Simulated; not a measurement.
# HfO₂: ε₂ with and without spin–orbit coupling

HfO₂ in the monoclinic space group P2₁/c; a = 5.118 Å, b = 5.186 Å, c = 5.284 Å and β = 99.4°. Both runs use PBE on 4 × 4 × 4 k-points, from independent transitions between the bands; one adds spin–orbit coupling. The plot shows ε₂ for a field along x.

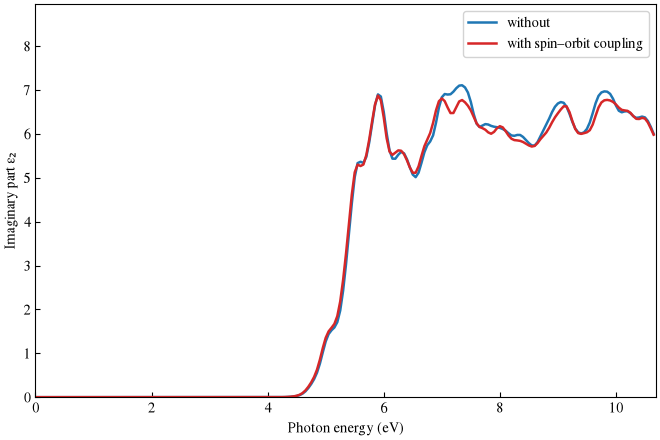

| run | smallest vertical gap (eV) | ε∞, field along x |
| --- | --- | --- |
| without | 4.25 | 5.14 |
| with spin–orbit coupling | 4.24 | 5.14 |

The smallest vertical gap changes by less than 0.02 eV. In the range drawn the two curves lie at most 7 % of the tallest peak apart. Small bumps can be left over from the k-mesh. Excitons are missing, so measured absorption is stronger near its onset. Local fields are left out. PBE as a rule gives too small a gap.

Values given without a source come from calculations.

Wall times of the underlying runs (SCF and optical response, HfO2, 12 atoms, k-mesh 4×4×4, cutoff 420 eV, dense mesh 4×4×4), all on 8 threads of Arm Neoverse V1, shared host:

| level | wall time |
| --- | --- |
| PBE | 78 s |
| PBE, spin-orbit | 19 min |
